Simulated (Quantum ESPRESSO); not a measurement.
# The crystal structure of GaP

GaP in the cubic space group F4̄3m, a = 5.387 Å. Cell and atoms were relaxed with LDA in Quantum ESPRESSO.

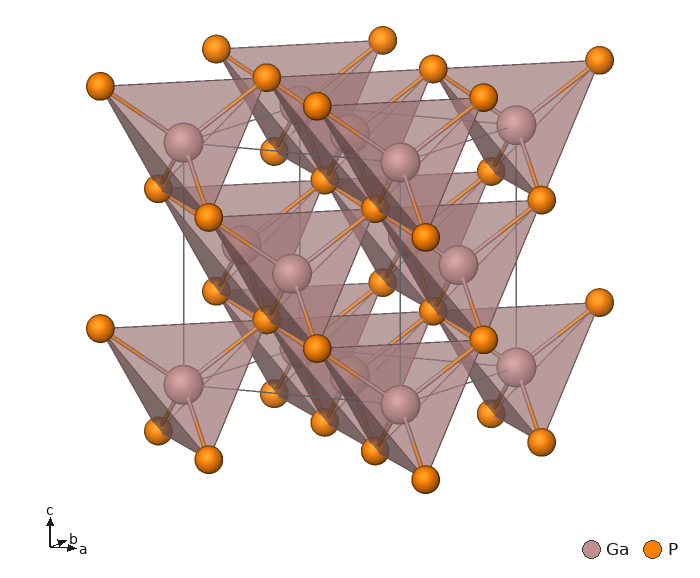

The Ga atoms sit inside the shaded polyhedra. The frame is the conventional cell. Atoms beyond the cell are drawn where they complete the neighbours of those inside.

Around each Ga lie four P, at the corners of a regular tetrahedron, 2.33 Å away. The GaP₄ tetrahedra share corners with one another. Each P is bound to four Ga. Taken together, the bonds run through the whole crystal in three dimensions.

The conventional cell holds 4 formula units in 156.4 Å³, which makes a density of 4.28 g/cm³.

Run time: 16 s on 8 MPI ranks of Arm Neoverse V2, shared host (Quantum ESPRESSO's pw.x, cell relaxation, LDA, GaP, 2 atoms, k-mesh 8×8×8, cutoff 80 Ry).

[This study's Quantum ESPRESSO runs used version 7.5.]
